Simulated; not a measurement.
# GaN (P6_3mc): Y_Ga, q = +1

Wanted: the geometry of Y_Ga at charge +1 in GaN (P6_3mc), and the states that it brings. We take a cell of 72 host atoms with 1 Ga taken out and 1 Y put in.

Main program and level: unnamed code; plane-wave PAW DFT, r2SCAN; relaxation and single points of a defect supercell at fixed charge in a uniform background.

### 1. Starting point

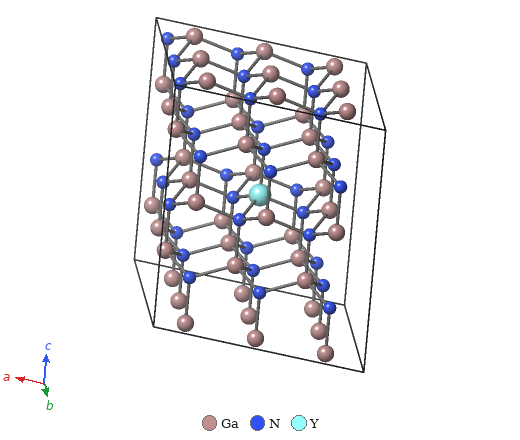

Start, viewed from a free direction; gallium pink, nitrogen blue, yttrium teal. Some periodic images of atoms are drawn too.

The cell holds 72 atoms: 35 Ga, 36 N and 1 Y. Cell: a = 9.550 Å, b = 9.550 Å, c = 10.368 Å, α = 90.0°, β = 90.0°, γ = 120.0°. It derives from GaN (space group P6_3mc). Nearest the centre at fractional (0.444, 0.556, 0.500): Y34 at 0.00 Å, N11 at 1.95 Å, N43 at 1.95 Å, N35 at 1.95 Å, N40 at 1.95 Å, Ga9 at 3.18 Å, Ga13 at 3.18 Å, Ga41 at 3.18 Å. The cell carries charge +1.

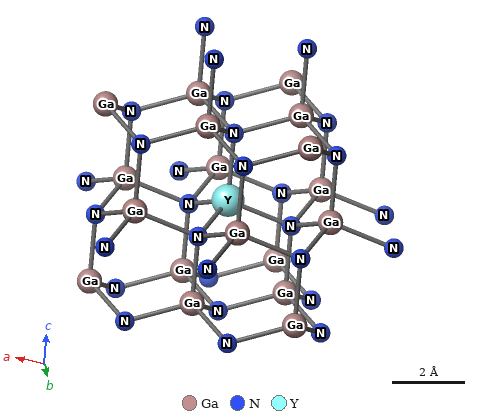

The atoms within 5 Å of the centre.

Coordinates:

```xyz
72
Lattice="9.5498 0.0000 0.0000 -4.7749 8.2704 0.0000 0.0000 0.0000 10.3677" Properties=species:S:1:pos:R:3 pbc="T T T"
Ga    1.5916    0.9189    2.5873
Ga    0.0000    1.8379    5.1792
N     1.5916    0.9189    4.5405
N     0.0000    1.8379    1.9486
Ga    1.5916    0.9189    7.7711
Ga    0.0000    1.8379   10.3630
N     1.5916    0.9189    9.7243
N     0.0000    1.8379    7.1324
Ga    0.0000    3.6757    2.5873
Ga   -1.5916    4.5947    5.1792
N     0.0000    3.6757    4.5405
N    -1.5916    4.5947    1.9486
Ga    0.0000    3.6757    7.7711
Ga   -1.5916    4.5947   10.3630
N     0.0000    3.6757    9.7243
N    -1.5916    4.5947    7.1324
Ga   -1.5916    6.4325    2.5873
Ga   -3.1833    7.3515    5.1792
N    -1.5916    6.4325    4.5405
N    -3.1833    7.3515    1.9486
Ga   -1.5916    6.4325    7.7711
Ga   -3.1833    7.3515   10.3630
N    -1.5916    6.4325    9.7243
N    -3.1833    7.3515    7.1324
Ga    4.7749    0.9189    2.5873
Ga    3.1833    1.8379    5.1792
N     4.7749    0.9189    4.5405
N     3.1833    1.8379    1.9486
Ga    4.7749    0.9189    7.7711
Ga    3.1833    1.8379   10.3630
N     4.7749    0.9189    9.7243
N     3.1833    1.8379    7.1324
Ga    3.1833    3.6757    2.5873
Y     1.5916    4.5947    5.1792
N     3.1833    3.6757    4.5405
N     1.5916    4.5947    1.9486
Ga    3.1833    3.6757    7.7711
Ga    1.5916    4.5947   10.3630
N     3.1833    3.6757    9.7243
N     1.5916    4.5947    7.1324
Ga    1.5916    6.4325    2.5873
Ga    0.0000    7.3515    5.1792
N     1.5916    6.4325    4.5405
N     0.0000    7.3515    1.9486
Ga    1.5916    6.4325    7.7711
Ga    0.0000    7.3515   10.3630
N     1.5916    6.4325    9.7243
N     0.0000    7.3515    7.1324
Ga    7.9582    0.9189    2.5873
Ga    6.3665    1.8379    5.1792
N     7.9582    0.9189    4.5405
N     6.3665    1.8379    1.9486
Ga    7.9582    0.9189    7.7711
Ga    6.3665    1.8379   10.3630
N     7.9582    0.9189    9.7243
N     6.3665    1.8379    7.1324
Ga    6.3665    3.6757    2.5873
Ga    4.7749    4.5947    5.1792
N     6.3665    3.6757    4.5405
N     4.7749    4.5947    1.9486
Ga    6.3665    3.6757    7.7711
Ga    4.7749    4.5947   10.3630
N     6.3665    3.6757    9.7243
N     4.7749    4.5947    7.1324
Ga    4.7749    6.4325    2.5873
Ga    3.1833    7.3515    5.1792
N     4.7749    6.4325    4.5405
N     3.1833    7.3515    1.9486
Ga    4.7749    6.4325    7.7711
Ga    3.1833    7.3515   10.3630
N     4.7749    6.4325    9.7243
N     3.1833    7.3515    7.1324
```

Screening for the image-charge correction: ε∞ = (5.83, 5.83, 6.02), ε0 = (10.10, 10.10, 11.19), computed on the host (DFPT, PBEsol, on the r2SCAN cell), and a cell off the functional's own equilibrium shifts the ionic part.

The cell's shortest repeat is 9.5 Å.

The total moment is held at 1 μB.

### 2. Relaxing the atoms, r2SCAN

Random displacements of about 0.05 Å break the site symmetry at the start, so that the relaxation can reach a distorted minimum if there is one. Forces are taken at one point at (¼, ¼, ¼). The cell holds 1 electron fewer than the neutral one, with a uniform background that keeps it neutral on the whole. The electron count is odd, so at least one spin is unpaired; this run locks the moment at 1 μB.

Input file qp1_M1.relax/input.yaml:

```yaml
crystal:
  lattice:
    - [3.18327254, 0.0, 0.0]
    - [-1.59163627, 2.75679489, 0.0]
    - [0.0, 0.0, 5.18383161]
  atoms:
    - { symbol: Ga, position: [0.66666667, 0.33333333, 0.49910624] }
    - { symbol: Ga, position: [0.33333333, 0.66666667, 0.99910624] }
    - { symbol: "N", position: [0.66666667, 0.33333333, 0.87589376] }
    - { symbol: "N", position: [0.33333333, 0.66666667, 0.37589376] }
  supercell: [3, 3, 2]
  defects: [{ substitution: { at: 33, symbol: "Y" } }]
total_charge: 1
basis:
  ecutwfc: 500
  xc_grid: 2
hamiltonian:
  xc: r2scan
  pseudopotentials: { kind: paw, paw: { folder: soft_1 } }
kpoints:
  mp_grid: { grid: [1, 1, 1], shift: [0.25, 0.25, 0.25] }
magnetization:
  spin_polarized: true
  initial_magnetization: 1
  spin_locking: { lock_magnetization: hard }
scf:
  occupations: { method: fixed }
  max_iter: 100
output:
  forces: true
  charged_corrections: { epsilon: [5.83, 5.83, 6.02], static_epsilon: [10.1, 10.1, 11.19] }
relax:
  f_tol: 0.02
  max_steps: 80
  random_displacement: { amplitude: 0.05, seed: 986 }
checkpoint:
  write: "../qp1_M1.relax.run"
  compress: false
  write_wavefunctions: true
  write_every: 100000
```

Started as:

```console
> dft run input.yaml --threads 8 --pin off --max-ram 15073MiB --backend cpu --events-out ev --progress --plain --runs-dir out
```

Numbers of over 12 decimals in the logs are rounded to 6 here.

The program printed:

```text
[... repeated set-up lines and file paths are left out, and long positions are rounded to six places ...]
Warning: This run holds its total moment fixed (magnetization.spin_locking.lock_magnetization: hard) and mixes its density by anderson or broyden (scf.mixing.algorithm, typed or taken by auto). [...]
Engine: dft, aarch64-unknown-linux-gnu
Pseudopotentials: kind: paw
Pseudopotential: Ga, paw, valence charge 13, recommended cutoff 500 eV (meta_gga), soft_1/Ga.paw
Pseudopotential: N, paw, valence charge 5, recommended cutoff 500 eV (meta_gga), soft_1/N.paw
Pseudopotential: Y, paw, valence charge 11, recommended cutoff 500 eV (meta_gga), soft_1/Y.paw
Functional definition: r2SCAN
  parameter k0 = 0.174
  parameter k1 = 0.065
  parameter a1 = 4.9479
  exchange = r2scan_x(k0 = k0, k1 = k1, a1 = a1)
  correlation = r2scan_c
Crystal: 72 atoms, lattice volume = 818.845 Å³
Basis set: ecut = 500 eV, 20899 PW (Γ), exchange–correlation on 144×144×160 points (8 copies of the dense FFT grid, shifted against one another)
Bands: 395, of which v1, the nominal top of the filled ones, is band 323 counted from 1 (322 counted from 0)
Symmetry: 1 space group operations
k-points: 1
Non-local potential: Ga, projectors of the file, l = 0: 2, l = 1: 2, l = 2: 3, l = 3: 1
Non-local potential: N, projectors of the file, l = 0: 2, l = 1: 2, l = 2: 1
Non-local potential: Y, projectors of the file, l = 0: 3, l = 1: 2, l = 2: 2, l = 3: 1
PAW form: soft (Blöchl's): semilocal exchange-correlation on the pseudo side does not see the compensation charge
PAW frozen core: Ga, regenerated for the run's functional (the file was generated under x = pbe(κ = 0.804, μ = 0.219515), c = pbe(β = 0.066725))
PAW frozen core: N, regenerated for the run's functional (the file was generated under x = pbe(κ = 0.804, μ = 0.219515), c = pbe(β = 0.066725))
PAW frozen core: Y, regenerated for the run's functional (the file was generated under x = pbe(κ = 0.804, μ = 0.219515), c = pbe(β = 0.066725))
PAW one-centre angular grid: Ga, 590 points (default); XC on 160 Gauss nodes
PAW one-centre angular grid: N, 302 points (default); XC on 160 Gauss nodes
PAW one-centre angular grid: Y, 590 points (default); XC on 160 Gauss nodes
Initial density: superposition of atomic densities (chi_scale 0.1, normalization cell, long waves kept (reshape's long-wave potential 0.15 eV rms))
Starting moments: Σ|m| = 1 μB on 72 of 72 sites
Initial wavefunctions: pseudopotential atomic-orbital guess
Functional: x = r2scan, c = r2scan; τ floored in thin density (d = 2e-4 eV/Å³)
SCF iter   1: F=—  HF=-150449.553322 eV  |F-HF|=—  |Δ(HF+E_count)|=         —  Δρ=6.05e-2 (↑6.00e-2 ↓6.05e-2)  dr2=1.01e2  dr2_τ=2.69e0  dr2_m=3.96e-2  M=1.000 μB ∫|m|=1.040 μB  β_m=1.20  ethr=3.10e-3  ⟨swp⟩=5.0  Hψ=2083  notcnv=0  defer=134
preconditioner: auto → Resta (q_TF=auto, 2.622 Å⁻¹)  ε∞=4.4  [insulator: Δε(μ)=0.065 eV  Ē_g=17.798 eV  n_scr=236 (ndim 8)  ℏωp=32.9 eV  f_vac=0.000  ε∞_Penn≈4.4]
spin=Collinear: Resta preconditioning applied to the charge; magnetization (m = ρ↑ − ρ↓) channel mixes plain (no charge-response kernel on spin).
SCF iter   2: F=—  HF=-150431.956109 eV  |F-HF|=—  |Δ(HF+E_count)|=    1.76e1  Δρ=3.86e-2 (↑3.86e-2 ↓3.81e-2)  dr2=3.82e1  dr2_τ=1.37e-1  dr2_m=1.96e-3  M=1.000 μB ∫|m|=1.213 μB  β_m=1.20  ethr=3.10e-3  ⟨swp⟩=2.0  Hψ=1509  notcnv=0  defer=135  κ⁻¹=1.0e0(r=1)
SCF iter   3: F=—  HF=-150427.642445 eV  |F-HF|=—  |Δ(HF+E_count)|=    4.31e0  Δρ=1.71e-2 (↑1.66e-2 ↓1.71e-2)  dr2=5.68e0  dr2_τ=3.38e-2  dr2_m=4.40e-3  M=1.000 μB ∫|m|=1.279 μB  β_m=1.20  ethr=3.10e-3  ⟨swp⟩=3.0  Hψ=1745  notcnv=0  defer=138  κ⁻¹=7.8e-2(r=2)
SCF iter   4: F=—  HF=-150427.402382 eV  |F-HF|=—  |Δ(HF+E_count)|=   2.40e-1  Δρ=9.45e-3 (↑9.45e-3 ↓9.42e-3)  dr2=1.72e0  dr2_τ=1.67e-2  dr2_m=2.72e-3  M=1.000 μB ∫|m|=1.255 μB  β_m=1.20  ethr=8.81e-4  ⟨swp⟩=2.0  Hψ=791  notcnv=0  defer=138  κ⁻¹=1.1e-2(r=3)
SCF iter   5: F=—  HF=-150427.312883 eV  |F-HF|=—  |Δ(HF+E_count)|=   8.95e-2  Δρ=2.44e-3 (↑2.44e-3 ↓2.30e-3)  dr2=1.81e-1  dr2_τ=1.36e-3  dr2_m=2.31e-3  M=1.000 μB ∫|m|=1.237 μB  β_m=1.20  ethr=2.67e-4  ⟨swp⟩=2.0  Hψ=1306  notcnv=0  defer=140  κ⁻¹=9.9e-4(r=4)
SCF iter   6: F=—  HF=-150427.349191 eV  |F-HF|=—  |Δ(HF+E_count)|=   3.63e-2  Δρ=1.85e-3 (↑1.70e-3 ↓1.85e-3)  dr2=6.16e-2  dr2_τ=4.43e-4  dr2_m=3.06e-4  M=1.000 μB ∫|m|=1.227 μB  β_m=1.20  ethr=2.80e-5  ⟨swp⟩=2.5  Hψ=1269  notcnv=0  defer=141  κ⁻¹=4.5e-4(r=5)
SCF iter   7: F=—  HF=-150427.373676 eV  |F-HF|=—  |Δ(HF+E_count)|=   2.45e-2  Δρ=9.58e-4 (↑9.58e-4 ↓8.73e-4)  dr2=1.39e-2  dr2_τ=9.02e-5  dr2_m=1.74e-4  M=1.000 μB ∫|m|=1.232 μB  β_m=1.20  ethr=9.55e-6  ⟨swp⟩=2.0  Hψ=1305  notcnv=0  defer=141  κ⁻¹=1.5e-4(r=6)
SCF iter   8: F=—  HF=-150427.378707 eV  |F-HF|=—  |Δ(HF+E_count)|=   5.03e-3  Δρ=4.83e-4 (↑4.40e-4 ↓4.83e-4)  dr2=3.54e-3  dr2_τ=2.23e-5  dr2_m=3.43e-5  M=1.000 μB ∫|m|=1.234 μB  β_m=1.20  ethr=2.15e-6  ⟨swp⟩=2.5  Hψ=1273  notcnv=0  defer=141  κ⁻¹=3.7e-5(r=7)
SCF iter   9: F=—  HF=-150427.379682 eV  |F-HF|=—  |Δ(HF+E_count)|=   9.75e-4  Δρ=1.86e-4 (↑1.86e-4 ↓1.65e-4)  dr2=5.77e-4  dr2_τ=5.02e-6  dr2_m=1.89e-5  M=1.000 μB ∫|m|=1.233 μB  β_m=1.20  ethr=5.49e-7  ⟨swp⟩=2.0  Hψ=896  notcnv=0  defer=138  κ⁻¹=1.0e-5(r=8)
SCF iter  10: F=—  HF=-150427.379789 eV  |F-HF|=—  |Δ(HF+E_count)|=   1.07e-4  Δρ=7.33e-5 (↑6.39e-5 ↓7.33e-5)  dr2=1.18e-4  dr2_τ=1.37e-6  dr2_m=4.13e-6  M=1.000 μB ∫|m|=1.233 μB  β_m=1.20  ethr=8.95e-8  ⟨swp⟩=2.0  Hψ=1302  notcnv=0  defer=141  κ⁻¹=4.4e-6(r=8)
SCF iter  11: F=—  HF=-150427.379870 eV  |F-HF|=—  |Δ(HF+E_count)|=   8.16e-5  Δρ=4.43e-5 (↑4.00e-5 ↓4.43e-5)  dr2=2.63e-5  dr2_τ=3.06e-7  dr2_m=6.78e-7  M=1.000 μB ∫|m|=1.233 μB  β_m=1.20  ethr=1.82e-8  ⟨swp⟩=2.0  Hψ=1302  notcnv=0  defer=141  κ⁻¹=8.2e-6(r=8)
SCF iter  12: F=—  HF=-150427.379906 eV  |F-HF|=—  |Δ(HF+E_count)|=   3.54e-5  Δρ=3.05e-5 (↑3.00e-5 ↓3.05e-5)  dr2=1.41e-5  dr2_τ=1.35e-7  dr2_m=1.72e-7  M=1.000 μB ∫|m|=1.233 μB  β_m=1.20  ethr=1.55e-9  ⟨swp⟩=3.0  Hψ=2084  notcnv=0  κ⁻¹=2.3e-6(r=8)
SCF iter  13: F=—  HF=-150427.379927 eV  |F-HF|=—  |Δ(HF+E_count)|=   2.13e-5  Δρ=1.50e-5 (↑1.39e-5 ↓1.50e-5)  dr2=3.54e-6  dr2_τ=4.90e-8  dr2_m=1.80e-7  M=1.000 μB ∫|m|=1.233 μB  β_m=1.20  ethr=1.55e-9  ⟨swp⟩=3.0  Hψ=2087  notcnv=0  κ⁻¹=1.4e-5(r=8)
SCF iter  14: F=-150427.379930 eV  HF=-150427.379930 eV  |F-HF|=3.29e-7  |Δ(HF+E_count)|=   2.80e-6  Δρ=7.80e-6 (↑6.33e-6 ↓7.80e-6)  dr2=1.26e-6  dr2_τ=1.08e-8  dr2_m=5.43e-8  M=1.000 μB ∫|m|=1.233 μB  ethr=5.49e-10  ⟨swp⟩=3.0  Hψ=1732  notcnv=0
SCF 1 converged in 14 iterations: F = -150427.379930 eV  dr2 = 1.26e-6
[...]
SCF iter   5: F=—  HF=-150431.202757 eV  |F-HF|=—  |Δ(HF+E_count)|=   9.44e-7  Δρ=2.85e-5 (↑2.30e-5 ↓2.85e-5)  dr2=1.00e-5  dr2_τ=1.54e-7  dr2_m=6.10e-7  M=1.000 μB ∫|m|=1.227 μB  β_m=1.20  ethr=4.02e-9  ⟨swp⟩=2.0  Hψ=1303  notcnv=0  defer=130  κ⁻¹=1.0e-2(r=4)
SCF iter   6: F=—  HF=-150431.202759 eV  |F-HF|=—  |Δ(HF+E_count)|=   1.79e-6  Δρ=8.12e-6 (↑6.03e-6 ↓8.12e-6)  dr2=1.47e-6  dr2_τ=1.38e-8  dr2_m=5.37e-8  M=1.000 μB ∫|m|=1.227 μB  β_m=1.20  ethr=1.56e-9  ⟨swp⟩=2.0  Hψ=1305  notcnv=0  defer=130  κ⁻¹=1.1e-3(r=5)
SCF iter   7: F=—  HF=-150431.202759 eV  |F-HF|=—  |Δ(HF+E_count)|=   2.97e-7  Δρ=4.17e-6 (↑4.17e-6 ↓4.08e-6)  dr2=4.19e-7  dr2_τ=2.82e-9  dr2_m=6.88e-9  M=1.000 μB ∫|m|=1.227 μB  β_m=1.20  ethr=2.28e-10  ⟨swp⟩=2.0  Hψ=1304  notcnv=0  defer=130  κ⁻¹=3.5e-4(r=6)
SCF iter   8: F=—  HF=-150431.202759 eV  |F-HF|=—  |Δ(HF+E_count)|=   4.03e-8  Δρ=2.59e-6 (↑2.19e-6 ↓2.59e-6)  dr2=1.33e-7  dr2_τ=1.18e-9  dr2_m=3.72e-9  M=1.000 μB ∫|m|=1.227 μB  β_m=1.20  ethr=6.50e-11  ⟨swp⟩=2.0  Hψ=1300  notcnv=0  defer=130  κ⁻¹=2.3e-4(r=7)
SCF iter   9: F=—  HF=-150431.202759 eV  |F-HF|=—  |Δ(HF+E_count)|=   1.57e-9  Δρ=9.34e-7 (↑6.77e-7 ↓9.34e-7)  dr2=1.57e-8  dr2_τ=2.46e-10  dr2_m=1.19e-9  M=1.000 μB ∫|m|=1.227 μB  β_m=1.20  ethr=1.55e-11  ⟨swp⟩=3.0  Hψ=2088  notcnv=0  κ⁻¹=2.8e-5(r=8)
SCF iter  10: F=-150431.202759 eV  HF=-150431.202759 eV  |F-HF|=5.88e-9  |Δ(HF+E_count)|=   5.47e-9  Δρ=3.82e-7 (↑3.81e-7 ↓3.82e-7)  dr2=3.48e-9  dr2_τ=4.66e-11  dr2_m=5.88e-11  M=1.000 μB ∫|m|=1.227 μB  ethr=2.44e-12  ⟨swp⟩=2.5  Hψ=1727  notcnv=0
SCF 7 converged in 10 iterations: F = -150431.202759 eV  dr2 = 3.48e-9
relax step   7: F+E_penalty+E_count = -150431.20275896 eV  Δ(F+E_penalty+E_count) = -1.651e-4 eV  max|allowed force component| = 1.086e-2 eV/Å  Δτ_max = 0.0028 Å  (10 SCF iters, accepted)
NSCF: frozen V_eff on 1 k-points
the band table was solved once a step of the walk had ended and its energy, with any forces and stress, was formed, with the checks that follow a solve (3010 applications of the Hamiltonian). They found nothing against the state; [...]
iter 1 solved again at ethr=1.00e-12 eV; its pass at ethr=3.10e-3 eV (dr2=3.62e-9 eV) is discarded
SCF iter   1: F=—  HF=-150431.202759 eV  |F-HF|=—  |Δ(HF+E_count)|=         —  Δρ=3.82e-7 (↑3.81e-7 ↓3.82e-7)  dr2=3.49e-9  dr2_τ=4.68e-11  dr2_m=5.86e-11  M=1.000 μB ∫|m|=1.227 μB  β_m=1.20  ethr=1.00e-12  ⟨swp⟩=2.0  Hψ=2840  notcnv=0
SCF iter   2: F=-150431.202759 eV  HF=-150431.202759 eV  |F-HF|=3.61e-9  |Δ(HF+E_count)|=   3.32e-9  Δρ=2.84e-7 (↑2.78e-7 ↓2.84e-7)  dr2=1.80e-9  dr2_τ=1.70e-11  dr2_m=8.95e-12  M=1.000 μB ∫|m|=1.227 μB  ethr=1.00e-12  ⟨swp⟩=2.0  Hψ=1433  notcnv=0
SCF 8 converged in 2 iterations: F = -150431.202759 eV  dr2 = 1.80e-9
NSCF: frozen V_eff on 1 k-points
the band table was solved once a step of the walk had ended and its energy, with any forces and stress, was formed, with the checks that follow a solve (2215 applications of the Hamiltonian). They found nothing against the state; [...]
SCF converged after 2 iterations
Stability not checked: this state was not tested for a lower state beside it, because the mixer in use, unlike msr1, does not test its closes by its own steps (another_mixer; see scf.mixing.algorithm and scf.lower_state_search)
Magnetization: 1.0000 μB (323.0000 up, 322.0000 down)
Absolute magnetization: 1.2286 μB (∫|ρ↑−ρ↓|, with the PAW one-centre terms)
Spin contamination: 0.0026 ħ² per cell (⟨S²⟩ above its minimum at these occupations)
Per-site moments (μB) at R_I (Å): [(0.000197712, 0.799471), (0.0014322, 0.790596), (0.013045, 0.802421), [... 69 left out ...]
Free energy (F): -150431.202759 eV
Harris-Foulkes:  -150431.202759 eV  (|F-HF|=3.61e-9)
Internal energy: -150431.202759 eV  (E = F + TS)
E sigma→0 (E₀):  -150431.202759 eV
Fermi energy:    9.294437 (↑ 9.276551, ↓ 9.294437) eV
--- Per-component energies (eV) ---
  E_band       = -515.834521
  E_kinetic    = 8865.642233
  E_local      = -50390.972978  (includes V_loc(G=0)·N_el)
  E_nonlocal   = -1793.934784
  E_hartree    = 31804.745944
  E_xc         = -4285.892613
  E_vxc        = -5211.628051  (∫ρ·V_xc dr)
  E_paw        = -77910.936558  (= ΣΔE_a)
  E_vpaw       = -15878.712686  (= ΣTr[D̂ρ^β])
  E_aug_tail   = 0.000856  (compensation charges beyond the density's cutoff)
  E_vtau       = 284.279101  (kinetic-family band-sum trace: ∫τ·v_τ [+ j·A + Jᵃ·Aᵃ] dr)
  E_ewald      = -56695.779287
  E_core_change = -24.075572  (= ΣΔE_core)
  E_smearing   = -0.000000  (= −TS)
  E_closure    = -0.000000  (closes the sum)
  E_deformation_potential = 18.374004  (in the stress; not in F)
  Σ components = -150431.202759   (vs F -150431.202759, Δ=0.00e0)
--- Forces (eV/Å), atoms counted from 1 ---
  atom   1  Ga     0.00042534     0.00001830    -0.00241819
  atom   2  Ga     0.00083860    -0.00009070     0.00245874
  [... 6 atoms left out ...]
  atom   9  Ga    -0.00408551     0.00157999    -0.00307224
  [... 1 atom left out ...]
  atom  11  N      0.00221390    -0.00116823     0.00248704
  [... 1 atom left out ...]
  atom  13  Ga     0.00036119    -0.00010494    -0.00202545
  [... 19 atoms left out ...]
  atom  33  Ga     0.00125048    -0.00009798    -0.00758515
  atom  34  Y      0.00078091     0.00001226    -0.01070632
  atom  35  N     -0.00225567    -0.00109015     0.00627655
  [... 4 atoms left out ...]
  atom  40  N      0.00152535    -0.00254649     0.00496072
  atom  41  Ga    -0.00221241     0.00354309    -0.00536524
  [... 1 atom left out ...]
  atom  43  N      0.00071391     0.00084623     0.00130017
  [... 1 atom left out ...]
  atom  45  Ga     0.00056827     0.00067557    -0.00037555
  [... 27 atoms left out ...]
  max |Σ_I F_I| component: 1.04e-2 eV/Å
--- Charged-cell corrections in eV (Makov–Payne, q = +1.000 e, ε = [10.100, 10.100, 11.190]) ---
  F (periodic)     = -150431.202759  (uncorrected; the corrections below are reported, never added to it)
  E_corr1          = +0.209877  (monopole, q²α_M/2ε̄L, of the cell on which ε is isotropic)
  F Makov-Payne    = -150430.992882  (F + E_corr1; no measured alignment; for a localised charge, not one spread in a band: unchecked)
  no potential alignment in this run, which stands beside a crystal: run the host's input off dft write-host-input, and read the two finished runs by dft place-levels (neither reads a slab, a wire or a sheet, whose cell leaves a vacuum)
--- Band table (eV) ---
  k-point 0 ↑: bands = ["-31.9937", "-11.8807", "-11.8471", "-11.7360", [... 387 left out ...] "18.7180", "18.7722", "18.8098", "18.8739"]
  k-point 0 ↓: bands = ["-31.9663", "-11.8201", "-11.8061", "-11.7158", [... 387 left out ...] "18.7400", "18.7954", "18.8318", "18.8925"]
--- Relaxed structure (7 steps of the walk, 7 accepted, 0 SCFs on fresh bases) ---
  F+E_penalty+E_count = -150431.20275896 eV   max|allowed force component| = 1.086e-2 eV/Å
  atoms:
    - { symbol: Ga, position: [0.221595, 0.109942, 0.249338] }
    - { symbol: Ga, position: [0.105687, 0.218792, 0.500672] }
    [... 6 atoms left out ...]
    - { symbol: Ga, position: [0.215074, 0.440203, 0.244978] }
    [... 1 atom left out ...]
    - { symbol: N, position: [0.195024, 0.432599, 0.430297] }
    [... 1 atom left out ...]
    - { symbol: Ga, position: [0.221032, 0.443694, 0.754697] }
    [... 19 atoms left out ...]
    - { symbol: Ga, position: [0.560278, 0.439498, 0.243470] }
    - { symbol: Y, position: [0.446434, 0.552912, 0.491182] }
    - { symbol: N, position: [0.572130, 0.427064, 0.429109] }
    [... 4 atoms left out ...]
    - { symbol: N, position: [0.444721, 0.555142, 0.703125] }
    - { symbol: Ga, position: [0.559283, 0.784644, 0.245180] }
    [... 1 atom left out ...]
    - { symbol: N, position: [0.566966, 0.804458, 0.430527] }
    [... 1 atom left out ...]
    - { symbol: Ga, position: [0.556012, 0.778662, 0.754709] }
    [... 27 atoms left out ...]
```

Run time: 5.3 min. Hardware: 8 threads of Arm Neoverse V2, shared host; peak memory 5 GiB.

(Part 1 of 2 ends here.)

[Logs are printed without paths, hosts, clocks, repeated set-up lines and the standing remarks that a program may print on its own settings, such as how far it seeks lower states.]

[Hosts, paths, dates, database ids (printed as entryN), source tags and the programs' standing remarks are cut or masked in the printed files.]

[A defect's name tells the site on which it was built; relaxed atoms can leave that site.]

[For some hosts the program warned that the k-mesh of the response run may be too coarse for force constants and the static dielectric constant; such warnings are not shown here.]
